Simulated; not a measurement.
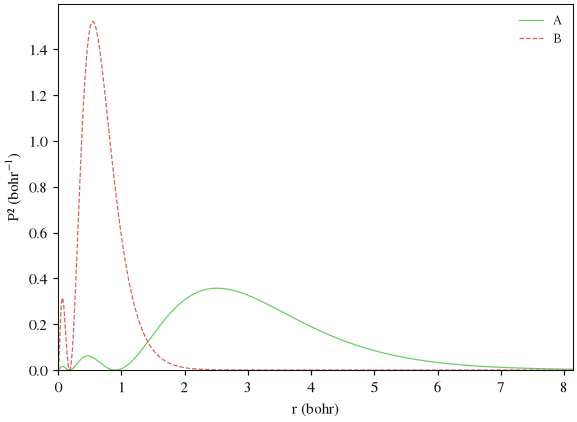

A free Mg atom in the configuration [Ne] 3s2. All numbers are computed, not measured: scalar-relativistic Kohn-Sham, LDA (Slater exchange, Perdew-Wang correlation), spin-polarised, spherical densities, point nucleus (the in-house radial solver).

```
Z 12
configuration [Ne] 3s2 3p0 4s0 3d0 4f0
relativity scalar-relativistic
functional lda,pw
spin polarised
nucleus point
c 137.035999084
```

Launched within a batch that task.json describes:
```bash
python run_ks.py task.json out
```

The plot shows the radial probability densities P² of 2s and 3s.

Which curve belongs to which orbital?

A is 3s; B is 2s. 2s: outer maximum at 0.548 bohr, ⟨r⟩ = 0.701 bohr, 1 node, eigenvalue −79.3 eV; 3s: outer maximum at 2.51 bohr, ⟨r⟩ = 3.13 bohr, 2 nodes, eigenvalue −4.78 eV.

Timing: the run behind this took 0.17 s on one thread of Arm Neoverse N1. The host was shared with other jobs, which can slow a run.
